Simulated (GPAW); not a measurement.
# Core-hole calculation of the O K edge in NaHO (P2_1)

Aim: the near-edge shape at the O K edge of NaHO (P2_1), and what the core hole does to it.

Calculated with GPAW 26.7.0; X-ray absorption from dipole matrix elements to empty bands, plane-wave PAW LDA.

### Step 1. Starting point

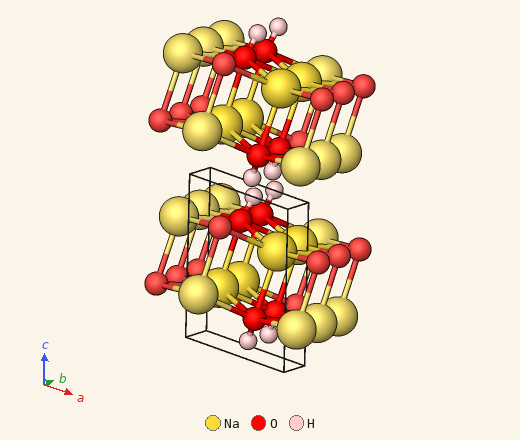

The cell as given, slightly off an axis (sodium yellow, oxygen red, hydrogen pink). 1×2×2 cells are drawn. Some periodic images of atoms are drawn too.

Structure file:

```xyz
6
Lattice="3.4259 0.0000 0.0000 0.0000 3.3464 0.0000 -1.5746 0.0000 5.0557" Properties=species:S:1:pos:R:3 pbc="T T T"
Na    1.7862    0.9926    3.5106
Na    0.0651    2.6658    1.5451
O     1.7984    0.9163    1.2069
O     0.0528    2.5895    3.8488
H     1.7336    1.4375    0.3870
H     0.1177    3.1107    4.6687
```

### Step 2. The field without a hole

A plain self-consistent run shows whether there is a gap, which decides the set-up of the core-hole run.

Contents of scf.py:

```python
import numpy as np
from ase import Atoms
from ase.parallel import parprint, paropen
from gpaw import GPAW, PW, FermiDirac, Mixer, MixerDif, setup_paths
from gpaw.test import gen
setup_paths.insert(0, '.')
gen('O', name='nch1s', xcname='LDA', corehole=(1, 0, 0), write_xml=True)
from gpaw.mpi import world
world.barrier()

atoms = Atoms('Na2O2H2',
    cell=[[3.42586997, 0, 0],
     [0, 3.3464428, 0],
     [-1.57462326, 0, 5.05565968]],
    scaled_positions=[[0.84053563, 0.29660335, 0.69438083],
     [0.15946437, 0.79660335, 0.30561917],
     [0.63467916, 0.27380271, 0.23872416],
     [0.36532084, 0.77380271, 0.76127584],
     [0.54120049, 0.42955394, 0.07654379],
     [0.45879951, 0.92955394, 0.92345621]],
    pbc=True)
atoms.calc = calc = GPAW(legacy_gpaw=True, mode=PW(500, force_complex_dtype=True), xc='LDA', setups={2: 'nch1s'},
    kpts={'size': (8, 7, 5), 'gamma': True}, occupations=FermiDirac(0.05),
    charge=0, mixer=Mixer(0.1, 5, 50), maxiter=150,
    convergence={'density': 0.0001, 'eigenstates': 1e-6}, txt='scf.txt')
energy = atoms.get_potential_energy() + calc.get_reference_energy()
ef = calc.get_fermi_level()
out = dict(energy=energy, fermi=ef, forces=atoms.get_forces().tolist())
parprint(f'all-electron energy {energy:.4f} eV, Fermi level {ef:.4f} eV')
ev = np.array([[calc.get_eigenvalues(k, s) for k in range(len(calc.get_ibz_k_points()))] for s in range(calc.get_number_of_spins())])
out['homo'], out['lumo'], out['counts'] = ev[ev < ef].max(), ev[ev > ef].min(), sorted(set((ev < ef).sum((0, 2)).tolist()))
out['filled'] = (ev[:, 0] < ef).sum(1).tolist()
import json
with paropen('out.json', 'w') as f:
    json.dump(out, f)
```

Run with:

```sh
$ OMP_NUM_THREADS=1 mpirun -n 4 gpaw python scf.py
```

Numbers of over 12 decimals in the logs are rounded to 6 here.

The log of the run:

```text
Input parameters:
  convergence: {density: 0.0001,
                eigenstates: 1e-06}
  kpts: {gamma: True,
         size: (8, 7, 5)}
  maxiter: 150
  mixer: {backend: pulay,
          beta: 0.1,
          method: separate,
          nmaxold: 5,
          weight: 50}
  mode: {ecut: 500.0,
         force_complex_dtype: True,
         name: pw}
  occupations: {fixmagmom: False,
                name: fermi-dirac,
                width: 0.05}
  setups: {2: nch1s}

Initialize ...

[... PAW data sets ...]

Reference energy: -12877.491142  # eV

Spin-paired calculation

[... convergence settings ...]
Symmetries present (total): 1
  [... symmetry matrices ...]

280 k-points: 8 x 7 x 5 Monkhorst-Pack grid + [1/16,0.000000,0.000000]
141 k-points in the irreducible part of the Brillouin zone
       k-points in crystal coordinates                weights
   0:     0.00000000    0.00000000    0.00000000          1/280
   1:     0.00000000    0.00000000    0.20000000          2/280
   2:     0.00000000    0.00000000    0.40000000          2/280
   3:     0.00000000    0.14285714   -0.40000000          2/280
   4:     0.00000000    0.14285714   -0.20000000          2/280
   5:     0.00000000    0.14285714    0.00000000          2/280
   6:     0.00000000    0.14285714    0.20000000          2/280
   7:     0.00000000    0.14285714    0.40000000          2/280
   8:     0.00000000    0.28571429   -0.40000000          2/280
   9:     0.00000000    0.28571429   -0.20000000          2/280
          ...
 140:     0.50000000    0.42857143    0.40000000          2/280

Wave functions: Plane wave expansion
  Cutoff energy: 500.000 eV
  Number of coefficients (min, max): 1457, 1488
  Pulay-stress correction: 0.000000 eV/Ang^3 (de/decut=0.000000)
  Using FFTW library
  Wavefunction extrapolation:
    Improved wavefunction reuse through dual PAW basis

Occupation numbers: Fermi-Dirac:
  width: 0.0500  # eV

Eigensolver
   Davidson(niter=2)

Densities:
  Coarse grid: 18*18*28 grid
  Fine grid: 36*36*56 grid
  Total Charge: 0.000000

Density mixing:
  Method: separate
  Backend: pulay
  Linear mixing parameter: 0.1
  old densities: 5
  Width of damping distribution: 1.1
  Damping of long wavelength oscillations: 50

[... Hamiltonian set-up ...]
Number of atoms: 6
Number of atomic orbitals: 24
Number of bands in calculation: 21
Number of valence electrons: 28
Bands to converge: occupied

... initialized

Initializing position-dependent things.

Density initialized from atomic densities
Creating initial wave functions:
  21 bands from LCAO basis set

         H
        O
           Na

        Na
           O
            H

Atomic positions and initial magnetic moments

Positions:
   0 Na     1.786178    0.992566    3.510553    ( 0.0000,  0.0000,  0.0000)
   1 Na     0.065069    2.665788    1.545107    ( 0.0000,  0.0000,  0.0000)
   2 O      1.798428    0.916265    1.206908    ( 0.0000,  0.0000,  0.0000)
   3 O      0.052819    2.589487    3.848752    ( 0.0000,  0.0000,  0.0000)
   4 H      1.733555    1.437478    0.386979    ( 0.0000,  0.0000,  0.0000)
   5 H      0.117692    3.110699    4.668680    ( 0.0000,  0.0000,  0.0000)

Unit cell:
           periodic     x           y           z      points  spacing
  1. axis:    yes    3.425870    0.000000    0.000000    18     0.1817
  2. axis:    yes    0.000000    3.346443    0.000000    18     0.1859
  3. axis:    yes   -1.574623    0.000000    5.055660    28     0.1806

  Lengths:   3.425870   3.346443   5.295199
  Angles:   90.000000 107.299593  90.000000

Effective grid spacing dv^(1/3) = 0.1856

iter:   1   -31.865973
iter:   2   -30.594215   -1.31  -0.97
iter:   3   -29.304343   -1.22  -1.07
iter:   4   -29.204635   -2.44  -1.36
iter:   5   -29.176792   -2.80  -1.63
iter:   6   -29.176607   -3.47  -2.54
iter:   7   -29.174458c  -3.75  -2.47
iter:   8   -29.174476c  -5.18  -3.08
iter:   9   -29.174143c  -4.58  -3.07
iter:  10   -29.174141c  -6.46c -3.81
iter:  11   -29.174142c  -7.01c -4.03c

Converged after 11 iterations.

Dipole moment: (0.000000, 1.696968, -0.000000) |e|*Ang

Energy contributions relative to reference atoms: (reference = -12877.491142)

Kinetic:        +26.916624
Potential:      -25.674172
External:        +0.000000
XC:             -30.405150
Entropy (-ST):   -0.000000
Local:           -0.011443
SIC:             +0.000000
--------------------------
Free energy:    -29.174142
Extrapolated:   -29.174142

Showing only first 2 kpts
 Kpt  Band  Eigenvalues  Occupancy
  0    12     -0.41737    2.00000
  0    13     -0.25774    2.00000
  0    14      3.32876    0.00000
  0    15      9.09110    0.00000

  1    12     -0.44946    2.00000
  1    13     -0.18721    2.00000
  1    14      3.77855    0.00000
  1    15      7.90568    0.00000

Fermi level: 0.94703

Gap: 3.426 eV
Transition (v -> c):
  (s=0, k=2, n=13, [0.00, 0.00, 0.40]) -> (s=0, k=0, n=14, [0.00, 0.00, 0.00])
Direct/indirect transitions are different
Direct gap: 3.587 eV
Transition at: (s=0, k=0, n=13, [0.00, 0.00, 0.00])

Forces in eV/Ang:
  0 Na    0.00005    0.03191   -0.06007
  1 Na   -0.00005    0.03191    0.06007
  2 O     0.04767   -0.48196    0.58329
  3 O    -0.04767   -0.48196   -0.58329
  4 H    -0.05192    0.44837   -0.70813
  5 H     0.05192    0.44837    0.70813
Scalar-relativistic atomic LDA calculation for O (Oxygen, Z=8)
Core hole in 1s state (1s occupation: 2.0)
300 radial gridpoints.
|------------------------------------------------|
|------------------------------------------------|
[... the atom generator's iteration count ...]

Energy contributions:
-------------------------
Kinetic:      +74.266897
XC:            -7.772280
Potential:   -141.018865
-------------------------
Total:        -74.524248

state      eigenvalue         ekin         rmax
-----------------------------------------------
1s^2.0 :   -18.772897    28.821965        0.130
2s^2.0 :    -0.872866     3.204810        0.874
2p^4.0 :    -0.337925     2.553337        0.813
-----------------------------------------------
(units: Bohr and Hartree)

Generating PAW setup
Kinetic energy of the core from tauc = 57.689706
Cutoffs:
rc(s)=1.300
rc(p)=1.130
rc(d)=1.170
rc(vbar)=1.300
rc(comp)=1.260
rc(nct)=1.300

Kinetic energy of the core states: 57.643930
Charge: 0.0
Core electrons: 2.0
Valence electrons: 6.0
Pseudo-core charge: 0.000776
Shape function alpha=6.299
Pseudo-electron charge 5.666261
state    eigenvalue         norm
--------------------------------
2s(2) :    -0.872866     1.079797
*s    :     0.127134
2p(4) :    -0.337925     0.876472
*p    :     0.662075
*d    :     0.000000
--------------------------------

Diagonalizing with gridspacing h=0.050

state   all-electron     PAW
-------------------------------
2s:      -0.872866    -0.873954
2p:      -0.337925    -0.341740
*d:                    0.050276
*f:                    0.077289
-------------------------------
all-electron energy -12906.6653 eV, Fermi level 0.9470 eV
```

Elapsed: 18 s, on 4 MPI ranks of AMD EPYC 7R43, shared host; peak memory 0.21 GiB; 72 s of CPU time.

The mesh shows a gap of 3.43 eV, so the hole is first treated in a charged cell, without the excited electron.

### Step 3. Spectrum without a core hole, O atom 3

Without a hole the spectrum is the empty density of states of the right symmetry on the absorber, weighted by matrix elements. It needs only the small cell and serves as the baseline. The data set with a hole of occupation 0 only carries the core orbital.

The absorber has 1 H at 0.97 Å, 3 Na at 2.30 to 2.38 Å and 2 Na at 2.46 to 2.49 Å (6-fold, site symmetry 1).

Contents of xas.py:

```python
import numpy as np
from ase import Atoms
from ase.parallel import parprint, paropen
from gpaw import GPAW, PW, FermiDirac, Mixer, MixerDif, setup_paths
from gpaw.test import gen
setup_paths.insert(0, '.')
gen('O', name='nch1s', xcname='LDA', corehole=(1, 0, 0), write_xml=True)
from gpaw.mpi import world
world.barrier()

atoms = Atoms('Na2O2H2',
    cell=[[3.42586997, 0, 0],
     [0, 3.3464428, 0],
     [-1.57462326, 0, 5.05565968]],
    scaled_positions=[[0.84053563, 0.29660335, 0.69438083],
     [0.15946437, 0.79660335, 0.30561917],
     [0.63467916, 0.27380271, 0.23872416],
     [0.36532084, 0.77380271, 0.76127584],
     [0.54120049, 0.42955394, 0.07654379],
     [0.45879951, 0.92955394, 0.92345621]],
    pbc=True)
atoms.calc = calc = GPAW(legacy_gpaw=True, mode=PW(500, force_complex_dtype=True), xc='LDA', setups={2: 'nch1s'},
    kpts={'size': (8, 7, 5), 'gamma': True}, occupations=FermiDirac(0.02),
    charge=0, mixer=Mixer(0.1, 5, 50), maxiter=150,
    convergence={'density': 0.0001, 'eigenstates': 1e-6}, txt='scf.txt')
energy = atoms.get_potential_energy() + calc.get_reference_energy()
ef = calc.get_fermi_level()
out = dict(energy=energy, fermi=ef, forces=atoms.get_forces().tolist())
parprint(f'all-electron energy {energy:.4f} eV, Fermi level {ef:.4f} eV')
ev = np.array([[calc.get_eigenvalues(k, s) for k in range(len(calc.get_ibz_k_points()))] for s in range(calc.get_number_of_spins())])
out['homo'], out['lumo'], out['counts'] = ev[ev < ef].max(), ev[ev > ef].min(), sorted(set((ev < ef).sum((0, 2)).tolist()))
out['filled'] = (ev[:, 0] < ef).sum(1).tolist()

from ase.units import Ha
from gpaw.xas import dipole_matrix_elements
nb = int(calc.get_number_of_electrons() / 2) + 38
top = nb
nscf = calc.fixed_density(kpts={'size': (7, 7, 5), 'gamma': True},
    convergence={'eigenstates': 1.0}, txt='nscf.txt')
nscf.diagonalize_full_hamiltonian(nbands=nb)
cell = atoms.cell.array
ops = [cell.T @ U.T @ np.linalg.inv(cell.T) for U in nscf.wfs.kd.symmetry.op_scc]
filled = [14]  # bands filled in the ground state, by spin
E = np.arange(-25, 34, 0.1)
fwhm = np.interp(E, [4, 25], [0.9, 3.5])
Y, X, zero, highest = 0, 0, 1e9, 1e9
for spin in range(nscf.get_number_of_spins()):
    wfs = nscf.wfs
    mine = wfs.bd.get_slice()  # this rank's bands
    A = dipole_matrix_elements(wfs.setups[2])
    eps = np.zeros((wfs.kd.nibzkpts, nb))
    d = np.zeros((3, A.shape[1], wfs.kd.nibzkpts, nb), complex)
    for kpt in wfs.kpt_u:
        if kpt.s == spin and 2 in kpt.P_ani:
            eps[kpt.k, mine] = kpt.eps_n * Ha
            d[:, :, kpt.k, mine] = (kpt.weight * wfs.nspins / 2) ** 0.5 * np.inner(A, kpt.P_ani[2])
    world.sum(eps)
    world.sum(d)
    T = np.einsum('amkn,bmkn->abkn', d, d.conj()).real
    T = sum(np.einsum('ai,ijkn,bj->abkn', R, T, R) for R in ops) / len(ops)
    empty = np.ones_like(eps, bool) & (np.arange(nb) >= filled[spin])
    zero, highest = min(zero, eps[empty].min()), min(highest, eps[:, top - 1].min())
    lines = [(eps, T, empty)] if spin == 0 else lines + [(eps, T, empty)]
for eps, T, empty in lines:
    f = np.einsum('aakn->akn', T).reshape(3, -1)
    x = eps.ravel() - zero
    w = np.interp(x, E, fwhm) / 2.35482
    g = np.exp(-0.5 * ((E[:, None] - x) / w) ** 2) / (w * (2 * np.pi) ** 0.5)
    Y = Y + (f * empty.ravel()) @ g.T
    X = X + (f * ~empty.ravel()) @ g.T
out.update(E=E.round(2).tolist(), xas=Y.tolist(), xes=X.tolist(), zero=zero, valid=highest - zero, nk=len(eps), nb=nb)
for i in range(0, len(E), 10):
    parprint(f'{E[i]:7.2f}', *(f'{v:10.3e}' for v in Y[:, i]))
import json
with paropen('out.json', 'w') as f:
    json.dump(out, f)
```

Run with:

```sh
$ OMP_NUM_THREADS=1 mpirun -n 4 gpaw python xas.py
```

The log of the run:

```text
Input parameters:
  convergence: {density: 0.0001,
                eigenstates: 1e-06}
  kpts: {gamma: True,
         size: (8, 7, 5)}
  maxiter: 150
  mixer: {backend: pulay,
          beta: 0.1,
          method: separate,
          nmaxold: 5,
          weight: 50}
  mode: {ecut: 500.0,
         force_complex_dtype: True,
         name: pw}
  occupations: {fixmagmom: False,
                name: fermi-dirac,
[...]
*p    :     0.662075
*d    :     0.000000
--------------------------------

Diagonalizing with gridspacing h=0.050

state   all-electron     PAW
-------------------------------
2s:      -0.872866    -0.873954
2p:      -0.337925    -0.341740
*d:                    0.050276
*f:                    0.077289
-------------------------------
all-electron energy -12906.6653 eV, Fermi level 0.3520 eV
[...]
32.00  4.607e-05  6.603e-05  5.771e-05
  33.00  4.853e-05  6.553e-05  5.676e-05
[key lines of the parts left out:]
Converged after 11 iterations.
Dipole moment: (0.000000, 1.696968, -0.000000) |e|*Ang
Free energy:    -29.174142
Fermi level: 0.35202
```

Elapsed: 2.6 min, on 4 MPI ranks; peak memory 0.46 GiB; 10 min of CPU time.

The O K spectrum, O atom 3, no core hole (energy from the lowest empty level; intensity scaled to a mean of 1 over the first 20 eV; polarised curves are means over the symmetry-equivalent atoms):

```
E (eV)  isotropic  ε ∥ x  ε ∥ y  ε ∥ z
  -2.0       0.00   0.00   0.00   0.00
  -0.5       0.00   0.00   0.00   0.00
   1.0       0.15   0.13   0.12   0.19
   2.5       0.53   0.55   0.47   0.56
   4.0       1.12   1.48   0.82   1.05
   5.5       1.43   1.16   1.31   1.81
   7.0       2.45   1.78   2.65   2.93
   8.5       1.33   0.79   1.79   1.40
  10.0       0.88   0.75   1.03   0.87
  11.5       0.86   1.13   0.61   0.83
  13.0       1.02   1.12   0.90   1.04
  14.5       0.90   0.73   0.89   1.09
  16.0       0.75   0.64   0.66   0.96
  17.5       0.67   0.73   0.58   0.71
  19.0       0.89   1.06   0.88   0.74
  20.5       1.10   1.25   1.06   0.99
  22.0       1.05   1.10   1.00   1.05
  23.5       0.94   0.81   0.95   1.07
  25.0       0.89   0.68   0.86   1.13
  26.5       0.77   0.60   0.67   1.05
  28.0       0.60   0.47   0.53   0.80
  29.5       0.55   0.44   0.58   0.62
  31.0       0.61   0.49   0.72   0.63
```

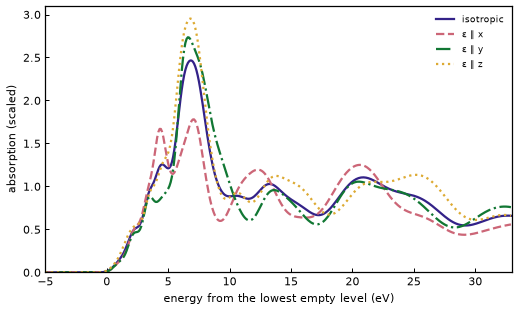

The O K edge, O atom 3, no core hole: main maxima at 6.8, 13.3 and 20.9 eV.

Main maxima below 24 eV (height): 6.8 eV (2.47), 13.3 eV (1.03) and 20.9 eV (1.11). A K edge sees empty p states on the absorber.

The same matrix elements for filled bands give the O K emission of O atom 3 (ground-state approximation; energy from the lowest empty level, largest value 1):

```
E (eV)  emission
 -24.0      0.00
 -22.5      0.00
 -21.0      0.01
 -19.5      0.01
 -18.0      0.00
 -16.5      0.00
 -15.0      0.00
 -13.5      0.00
 -12.0      0.00
 -10.5      0.00
  -9.0      0.03
  -7.5      0.27
  -6.0      0.02
  -4.5      0.84
  -3.0      0.07
  -1.5      0.00
   0.0      0.00
   1.5      0.00
   3.0      0.00
```

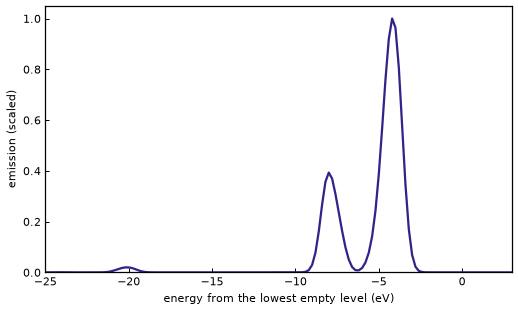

X-ray emission from the filled bands.

Emission maxima: -8.0 eV (0.39) and -4.2 eV (1.00).

### Step 4. Supercell without a hole, the energy reference

The photon energy needs a difference of total energies, so the cell and mesh of the coming hole run are first run without a hole.

Contents of scf.py:

```python
import numpy as np
from ase import Atoms
from ase.parallel import parprint, paropen
from gpaw import GPAW, PW, FermiDirac, Mixer, MixerDif, setup_paths
from gpaw.test import gen
setup_paths.insert(0, '.')
gen('O', name='nch1s', xcname='LDA', corehole=(1, 0, 0), write_xml=True)
from gpaw.mpi import world
world.barrier()

atoms = Atoms('Na4O4H4',
    cell=[[-3.42586997, 3.3464428, 0],
     [-3.42586997, -3.3464428, 0],
     [1.85124672, 0, 5.05565968]],
    scaled_positions=[[0.07522427, 0.77862093, 0.69438083],
     [0.57522427, 0.27862093, 0.69438083],
     [0.47137907, 0.67477572, 0.30561917],
     [0.97137907, 0.17477572, 0.30561917],
     [0.93892385, 0.66512115, 0.23872416],
     [0.43892385, 0.16512114, 0.23872416],
     [0.58487886, 0.81107615, 0.76127584],
     [0.08487885, 0.31107615, 0.76127584],
     [0.98244862, 0.55289468, 0.07654379],
     [0.48244862, 0.05289468, 0.07654379],
     [0.69710532, 0.76755138, 0.92345621],
     [0.19710532, 0.26755138, 0.92345621]],
    pbc=True)
atoms.calc = calc = GPAW(legacy_gpaw=True, mode=PW(500, force_complex_dtype=True), xc='LDA', setups={4: 'nch1s'},
    kpts={'size': (4, 4, 4), 'gamma': True}, occupations=FermiDirac(0.02),
    charge=0, mixer=Mixer(0.1, 5, 50), maxiter=150,
    convergence={'density': 0.0001, 'eigenstates': 1e-6}, txt='scf.txt')
energy = atoms.get_potential_energy() + calc.get_reference_energy()
ef = calc.get_fermi_level()
out = dict(energy=energy, fermi=ef, forces=atoms.get_forces().tolist())
parprint(f'all-electron energy {energy:.4f} eV, Fermi level {ef:.4f} eV')
ev = np.array([[calc.get_eigenvalues(k, s) for k in range(len(calc.get_ibz_k_points()))] for s in range(calc.get_number_of_spins())])
out['homo'], out['lumo'], out['counts'] = ev[ev < ef].max(), ev[ev > ef].min(), sorted(set((ev < ef).sum((0, 2)).tolist()))
out['filled'] = (ev[:, 0] < ef).sum(1).tolist()
import json
with paropen('out.json', 'w') as f:
    json.dump(out, f)
```

Run with:

```sh
$ OMP_NUM_THREADS=1 mpirun -n 4 gpaw python scf.py
```

The log of the run:

```text
Input parameters:
  convergence: {density: 0.0001,
                eigenstates: 1e-06}
  kpts: {gamma: True,
         size: (4, 4, 4)}
  maxiter: 150
  mixer: {backend: pulay,
          beta: 0.1,
          method: separate,
          nmaxold: 5,
          weight: 50}
  mode: {ecut: 500.0,
         force_complex_dtype: True,
         name: pw}
  occupations: {fixmagmom: False,
                name: fermi-dirac,
[...]
--------------------------------
2s(2) :    -0.872866     1.079797
*s    :     0.127134
2p(4) :    -0.337925     0.876472
*p    :     0.662075
*d    :     0.000000
--------------------------------

Diagonalizing with gridspacing h=0.050

state   all-electron     PAW
-------------------------------
2s:      -0.872866    -0.873954
2p:      -0.337925    -0.341740
*d:                    0.050276
*f:                    0.077289
-------------------------------
all-electron energy -25813.3291 eV, Fermi level 0.3705 eV
[key lines of the parts left out:]
Converged after 11 iterations.
Dipole moment: (0.523222, 2.472951, 0.000004) |e|*Ang
Free energy:    -58.346768
Fermi level: 0.37050
```

Run time: 26 s. Hardware: 4 MPI ranks; peak memory 0.24 GiB.

Reference energy: -25813.329 eV with the cores included.

[end of part 1 of 3]

[Banner, clock and machine lines of the logs are left out without a mark of their own.]

[Logs are printed without paths, hosts, clocks, repeated set-up lines and the standing remarks that a program may print on its own settings, such as how far it seeks lower states.]

[Hosts, paths, dates, database ids (printed as entryN), source tags and the programs' standing remarks are cut or masked in the printed files.]

[Lists of maxima count a maximum above −3 eV only where it reaches 4 % of the highest in the window and stands out from its surroundings by 2 % of it (1.5 % where it reaches 55 %); shoulders and weaker maxima are passed over, and of the rest the first, up to two pre-edge ones and the few strongest are named.]
